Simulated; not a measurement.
# Which axis? Three views of ZnGeP₂

ZnGeP₂ in the tetragonal space group I4̄2d, a = 5.447 Å and c = 10.730 Å. The picture shows the structure after relaxing cell and atoms with r²SCAN.

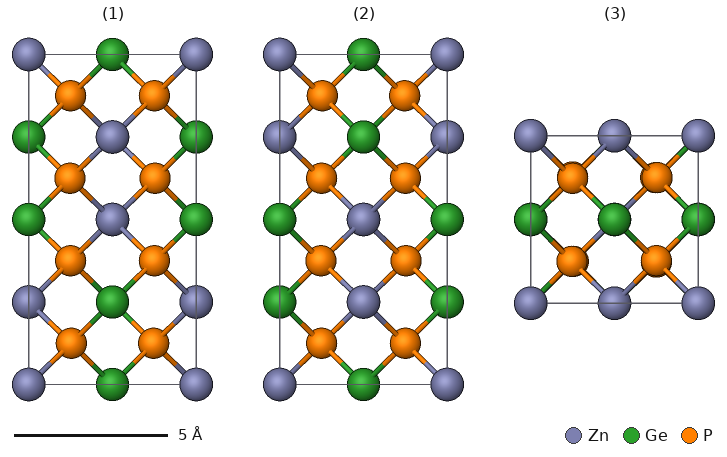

**Which panel looks down c?** Panel (3). Down c the outline of a tetragonal cell is a square, 5.45 Å on a side. The other two show rectangles of 5.45 by 10.73 Å.

Atoms that lie behind one another merge in such a view: the 31 balls drawn show at 23 places down a, 23 places down b and 15 places down c.

The run (cell relaxation, r2SCAN, ZnGeP2, 8 atoms, k-mesh 6×6×6, cutoff 500 eV) took 39 s on 4 threads of Intel Xeon Platinum 8488C (Sapphire Rapids), shared host.
